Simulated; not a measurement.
# BH4+ (triplet): one geometry, many settings at distance B1–H5 = 1.024 Å

What do other methods and options give for BH4+ (triplet) at this geometry, and how long do they take?

Method: the settings change from run to run; program: unnamed code, Gaussian basis.

17 further runs of the same task are left out: 12 that didn't finish, 5 set aside as unsound or not needed.

## (1) The system

The geometry derives from a PBE0/def2-TZVP stationary point (not a proven minimum). One bond is set to the value named and the two fragments are kept rigid.

5 atoms, charge 1, spin multiplicity 3.

Atoms are counted from 1 here; the program's logs count them from 0.

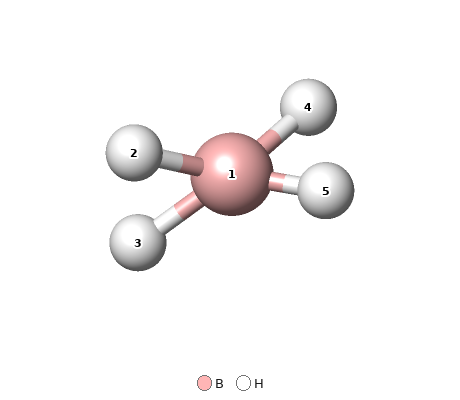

The structure; boron pink, hydrogen white; atoms are numbered from 1 in the order of the file.

## (2) CCSD on ROHF/def2-SVPD

File in.yaml:

```yaml
crystal:
  periodic: [false, false, false]
  atoms:
    - {symbol: B, position_ang: [0.006087, -0.006107, -0.013188]}
    - {symbol: H, position_ang: [0.478562, 0.480188, 1.044116]}
    - {symbol: H, position_ang: [-0.479703, -0.476991, 1.045057]}
    - {symbol: H, position_ang: [-0.465826, 0.465295, -1.077465]}
    - {symbol: H, position_ang: [0.401679, -0.402990, -0.870257]}
basis:
  gaussian: {orbitals: def2-SVPD, point_charges: [{charge: -1.00, position_ang: [4.806, 0.662, -0.114]}]}
total_charge: 1
magnetization: {spin_polarized: false, initial_magnetization: 2}
hamiltonian: {pseudopotentials: {relativity: none}}
correlation: {method: ccsd, electrons: outside_noble_gas}
scf: {lower_state_search: light}
```

Run with:

```
$ dft run in.yaml --threads 1 --pin off --events-out ev --progress --plain --max-ram 2393MiB
```

The program printed:

```text
Functional definition: HF
  name "HF"
  cite "Fock, Z. Phys. 61, 126 (1930) doi:10.1007/BF01340294"
  parent pbe
  exchange = exact_x
  correlation = 0
517 factors; integrals over basis functions are off by at most 8.8e-4 eV
mean field evaluation 1: about -721.8367 eV, gradient 1.2e1 eV
mean field evaluation 2: about -721.8366 eV, gradient 1.2e1 eV
mean field evaluation 4: about -722.4645 eV, gradient 5.2e-1 eV
mean field evaluation 8: about -722.4670 eV, gradient 7.5e-4 eV
mean field -722.46698109 eV, -26.5501718493 hartree, gradient 1.4e-6 eV, S^2 2.000000; 0 other end points of the search recorded, 0 dependent functions left out
mean field evaluation 16: about -721.9052 eV, gradient 9.6e0 eV
1 core orbitals not correlated: weight in the atoms' cores, before any rotation towards them, 1.000 or more for the frozen orbitals, at most 0.000 for the correlated occupied ones
reference -722.46698109 eV, -26.5501718493 hartree; 4, 2 occupied and 47, 49 virtual orbitals, 517 factors
second order -2.50259954 eV of doubles, -0.10719746 eV of singles
cycle   1  -3.06052844 eV  change   -4.5e-1 eV  update   4.3e-2
cycle   2  -3.20584493 eV  change   -1.5e-1 eV  update   1.5e-2
cycle   3  -3.21221106 eV  change   -6.4e-3 eV  update   4.5e-3
cycle   4  -3.21213650 eV  change    7.5e-5 eV  update   1.3e-3
cycle   5  -3.21188731 eV  change    2.5e-4 eV  update   3.6e-4
cycle   6  -3.21197011 eV  change   -8.3e-5 eV  update   1.5e-4
cycle   7  -3.21199699 eV  change   -2.7e-5 eV  update   6.8e-5
cycle   8  -3.21197401 eV  change    2.3e-5 eV  update   2.1e-5
cycle   9  -3.21198009 eV  change   -6.1e-6 eV  update   6.0e-6
Total energy: -725.67896118 eV, -26.6682099405 hartree
```

Run time: 0.75 s. Hardware: 1 thread of Arm Neoverse V1, shared host.

From the report: correlation -3.2120 eV; T1 0.019; largest double amplitude 0.03.

## (3) MP2 on UHF/cc-pVDZ

File in.yaml:

```yaml
crystal:
  periodic: [false, false, false]
  atoms:
    - {symbol: B, position_ang: [0.006087, -0.006107, -0.013188]}
    - {symbol: H, position_ang: [0.478562, 0.480188, 1.044116]}
    - {symbol: H, position_ang: [-0.479703, -0.476991, 1.045057]}
    - {symbol: H, position_ang: [-0.465826, 0.465295, -1.077465]}
    - {symbol: H, position_ang: [0.401679, -0.402990, -0.870257]}
basis:
  gaussian: {orbitals: cc-pVDZ}
total_charge: 1
magnetization: {spin_polarized: true, initial_magnetization: 2}
correlation: {method: mp2, electrons: valence}
accuracy: high
```

Same command.

The program printed:

```text
Functional definition: HF
  name "HF"
  cite "Fock, Z. Phys. 61, 126 (1930) doi:10.1007/BF01340294"
  parent pbe
  exchange = exact_x
  correlation = 0
732 factors; integrals over basis functions are off by at most 2.7e-9 eV
mean field evaluation 1: about -719.5138 eV, gradient 9.4e0 eV
mean field evaluation 2: about -719.5142 eV, gradient 9.4e0 eV
mean field evaluation 4: about -720.2133 eV, gradient 6.4e-1 eV
mean field evaluation 8: about -720.2199 eV, gradient 1.4e-3 eV
mean field -720.21987940 eV, -26.4675923855 hartree, gradient 2.0e-8 eV, S^2 2.011795; 0 other end points of the search recorded, 0 dependent functions left out
1 core orbitals not correlated: weight in the atoms' cores, before any rotation towards them, 1.000 or more for the frozen orbitals, at most 0.000 for the correlated occupied ones
reference -720.21987940 eV, -26.4675923855 hartree; 4, 2 occupied and 29, 31 virtual orbitals, 732 factors
second order -2.29344356 eV of doubles, -0.00000000 eV of singles
Total energy: -722.51332296 eV, -26.5518748817 hartree
```

Wall time 0.21 s (1 thread of Arm Neoverse V1, shared host).

From the report: ⟨S²⟩ of the determinant 2.012 (pure triplet: 2.00).

## (4) CCSDT(Q)/cc-pVDZ

Changes to in.yaml since step 3:

```diff
@@ -12,3 +12,4 @@
 magnetization: {spin_polarized: true, initial_magnetization: 2}
-correlation: {method: mp2, electrons: valence}
+hamiltonian: {xc: {name: B3LYP}}
+correlation: {method: ccsdt_q, electrons: all}
 accuracy: high
```

Launched as before.

The program printed:

```text
Functional definition: B3LYP
  name "B3LYP"
  cite "Stephens, Devlin, Chabalowski & Frisch, J. Phys. Chem. 98, 11623 (1994) doi:10.1021/j100096a001"
  cite "Becke, Phys. Rev. A 38, 3098 (1988) doi:10.1103/PhysRevA.38.3098"
  cite "Lee, Yang & Parr, Phys. Rev. B 37, 785 (1988) doi:10.1103/PhysRevB.37.785"
  cite "Vosko, Wilk & Nusair, Can. J. Phys. 58, 1200 (1980) doi:10.1139/p80-159"
  parameter a0 = 0.2
  parameter ax = 0.72
  parameter ac = 0.81
  exchange = (1 - a0 - ax)*slater_x + ax*b88_x + a0*exact_x
  correlation = (1 - ac)*vwn_rpa_c + ac*lyp_c
732 factors; integrals over basis functions are off by at most 2.7e-9 eV
mean field evaluation 1: about -724.5789 eV, gradient 1.5e1 eV
mean field evaluation 2: about -724.5767 eV, gradient 1.5e1 eV
mean field evaluation 4: about -726.2845 eV, gradient 3.3e-1 eV
mean field evaluation 8: about -726.2854 eV, gradient 2.9e-3 eV
mean field evaluation 16: about -726.2854 eV, gradient 1.3e-7 eV
mean field -726.28544080 eV, -26.6904976556 hartree, gradient 2.3e-8 eV, S^2 2.003379; 0 other end points of the search recorded, 0 dependent functions left out
reference -720.10644332 eV, -26.4634236862 hartree; 5, 3 occupied and 29, 31 virtual orbitals, 732 factors
second order -2.43516352 eV of doubles, -0.07940730 eV of singles
cycle   1  -2.95132080 eV  change   -4.4e-1 eV  update   4.5e-2
cycle   2  -3.15424046 eV  change   -2.0e-1 eV  update   1.8e-2
cycle   3  -3.16132118 eV  change   -7.1e-3 eV  update   4.3e-3
cycle   4  -3.16409267 eV  change   -2.8e-3 eV  update   1.6e-3
cycle   5  -3.16337242 eV  change    7.2e-4 eV  update   5.7e-4
cycle   6  -3.16337394 eV  change   -1.5e-6 eV  update   1.7e-4
cycle   7  -3.16349831 eV  change   -1.2e-4 eV  update   7.2e-5
cycle   8  -3.16348662 eV  change    1.2e-5 eV  update   2.9e-5
cycle   9  -3.16347214 eV  change    1.4e-5 eV  update   1.1e-5
cycle  10  -3.16347831 eV  change   -6.2e-6 eV  update   4.5e-6
cycle  11  -3.16347963 eV  change   -1.3e-6 eV  update   1.9e-6
cycle  12  -3.16347873 eV  change    9.1e-7 eV  update   6.9e-7
cycle  13  -3.16347814 eV  change    5.9e-7 eV  update   2.1e-7
cycle  14  -3.16347807 eV  change    6.9e-8 eV  update   7.1e-8
cycle  15  -3.16347809 eV  change   -2.1e-8 eV  update   2.8e-8
cycle  16  -3.16347810 eV  change   -8.5e-9 eV  update   1.4e-8
cycle  17  -3.16347811 eV  change   -7.5e-9 eV  update   1.1e-8
cycle  18  -3.16347811 eV  change   -3.8e-9 eV  update   4.3e-9
cycle  19  -3.16347811 eV  change   -1.6e-9 eV  update   1.6e-9
cycle  20  -3.16347811 eV  change   1.7e-10 eV  update  5.2e-10
perturbative correction -0.00096375 eV, -0.0000354173 hartree
Total energy: -723.27088518 eV, -26.5797147798 hartree
```

Run time: 13 s. Hardware: 1 thread of Arm Neoverse V1, shared host.

From the report: ⟨S²⟩ of the determinant 2.003 (pure triplet: 2.00); correlation -3.1644 eV; T1 0.009; largest double amplitude 0.04. The orbitals are Kohn-Sham ones, so correlation energy and T1 don't compare with those on Hartree-Fock orbitals.

## (5) CASSCF(2,4)/STO-3G

Changes to in.yaml since step 4:

```diff
@@ -9,7 +9,6 @@
 basis:
-  gaussian: {orbitals: cc-pVDZ}
+  gaussian: {orbitals: STO-3G}
 total_charge: 1
-magnetization: {spin_polarized: true, initial_magnetization: 2}
-hamiltonian: {xc: {name: B3LYP}}
-correlation: {method: ccsdt_q, electrons: all}
-accuracy: high
+magnetization: {spin_polarized: false, initial_magnetization: 2}
+correlation: {active_space: {window: {electrons: 2, orbitals: 4}}}
+scf: {lower_state_search: light}
```

Same command.

The program printed:

```text
Functional definition: HF
  name "HF"
  cite "Fock, Z. Phys. 61, 126 (1930) doi:10.1007/BF01340294"
  parent pbe
  exchange = exact_x
  correlation = 0
112 factors; integrals over basis functions are off by at most 1.9e-5 eV
mean field evaluation 1: about -710.5317 eV, gradient 7.7e0 eV
mean field evaluation 2: about -710.5425 eV, gradient 7.6e0 eV
mean field evaluation 4: about -710.8040 eV, gradient 1.2e-1 eV
mean field evaluation 8: about -710.8040 eV, gradient 2.3e-4 eV
mean field -710.80401319 eV, -26.1215656843 hartree, gradient 1.0e-6 eV, S^2 2.000000; 0 other end points of the search recorded, 0 dependent functions left out
reference -710.80401319 eV, -26.1215656843 hartree; 5, 3 occupied and 4, 6 virtual orbitals, 112 factors
state -710.80430583 eV, -26.1215764388 hartree
Total energy: -710.80430583 eV, -26.1215764388 hartree
```

It took 0.09 s on 1 thread of Arm Neoverse V1, shared host.

From the report: 16 determinants; active occupations 1.00, 1.00, 0.00, 0.00.

## (6) CCSDT(Q)/B on ROHF/cc-pVDZ

Changes to in.yaml since step 5:

```diff
@@ -9,6 +9,6 @@
 basis:
-  gaussian: {orbitals: STO-3G}
+  gaussian: {orbitals: cc-pVDZ}
 total_charge: 1
 magnetization: {spin_polarized: false, initial_magnetization: 2}
-correlation: {active_space: {window: {electrons: 2, orbitals: 4}}}
-scf: {lower_state_search: light}
+correlation: {method: ccsdt_q_b, electrons: all}
+scf: {omitted_lower_state_checks: [cluster_reference]}
```

The command is unchanged.

The program printed:

```text
Functional definition: HF
  name "HF"
  cite "Fock, Z. Phys. 61, 126 (1930) doi:10.1007/BF01340294"
  parent pbe
  exchange = exact_x
  correlation = 0
these checks for a lower state are left out or cut short: cluster_reference
620 factors; integrals over basis functions are off by at most 2.3e-7 eV
mean field evaluation 1: about -719.4499 eV, gradient 1.2e1 eV
mean field evaluation 2: about -719.4504 eV, gradient 1.2e1 eV
mean field evaluation 4: about -720.0570 eV, gradient 5.1e-1 eV
mean field evaluation 8: about -720.0595 eV, gradient 1.8e-4 eV
mean field -720.05952204 eV, -26.4616993611 hartree, gradient 1.0e-6 eV, S^2 2.000000; 0 other end points of the search recorded, 0 dependent functions left out
reference -720.05952204 eV, -26.4616993611 hartree; 5, 3 occupied and 29, 31 virtual orbitals, 620 factors
second order -2.43189728 eV of doubles, -0.10299248 eV of singles
cycle   1  -2.98913775 eV  change   -4.5e-1 eV  update   4.6e-2
cycle   2  -3.20060525 eV  change   -2.1e-1 eV  update   1.9e-2
cycle   3  -3.20903074 eV  change   -8.4e-3 eV  update   5.2e-3
cycle   4  -3.21149187 eV  change   -2.5e-3 eV  update   1.9e-3
cycle   5  -3.21023489 eV  change    1.3e-3 eV  update   6.7e-4
cycle   6  -3.21024833 eV  change   -1.3e-5 eV  update   2.3e-4
cycle   7  -3.21042328 eV  change   -1.7e-4 eV  update   1.1e-4
cycle   8  -3.21039306 eV  change    3.0e-5 eV  update   4.1e-5
cycle   9  -3.21037650 eV  change    1.7e-5 eV  update   1.3e-5
cycle  10  -3.21038464 eV  change   -8.1e-6 eV  update   5.2e-6
cycle  11  -3.21038513 eV  change   -4.9e-7 eV  update   2.0e-6
cycle  12  -3.21038403 eV  change    1.1e-6 eV  update   7.1e-7
cycle  13  -3.21038338 eV  change    6.5e-7 eV  update   2.1e-7
perturbative correction -0.00097957 eV, -0.0000359986 hartree
Total energy: -723.27088499 eV, -26.5797147729 hartree
Checks for a lower state left out: cluster_reference
```

Wall time 8.5 s (1 thread of Arm Neoverse V1, shared host).

From the report: correlation -3.2114 eV; T1 0.016; largest double amplitude 0.04.

## (7) All runs side by side

Where basis and cores are those of an earlier FCI/cc-pVDZ run (-723.2134 eV), and the state is the same kind, the miss against it is given.

| level | correlated | functions | energy (eV) | from FCI (meV) | time |
| --- | --- | --- | --- | --- | --- |
| CCSD on ROHF/def2-SVPD (beside a point charge) | outside noble gas | 52 | -725.6790 |  | 0.75 s |
| MP2 on UHF/cc-pVDZ | valence | 34 | -722.5133 | 700.1 | 0.21 s |
| CCSDT(Q)/cc-pVDZ (on B3LYP orbitals) | all | 34 | -723.2709 |  | 13 s |
| CASSCF(2,4)/STO-3G |  | 9 | -710.8043 |  | 0.09 s |
| CCSDT(Q)/B on ROHF/cc-pVDZ | all | 34 | -723.2709 |  | 8.5 s |

## (8) Summary of results

| quantity | value |
| --- | --- |
| runs | 5 |
| quickest | CASSCF(2,4)/STO-3G, 0.09 s |
| slowest | CCSDT(Q)/cc-pVDZ (on B3LYP orbitals), 13 s |

What this shows: Total energies in different bases, with other cores or another treatment of relativity can't be set against each other. CCSDT(Q)/cc-pVDZ (on B3LYP orbitals) took 139 times as long as CASSCF(2,4)/STO-3G; the jobs differ in more than the method.
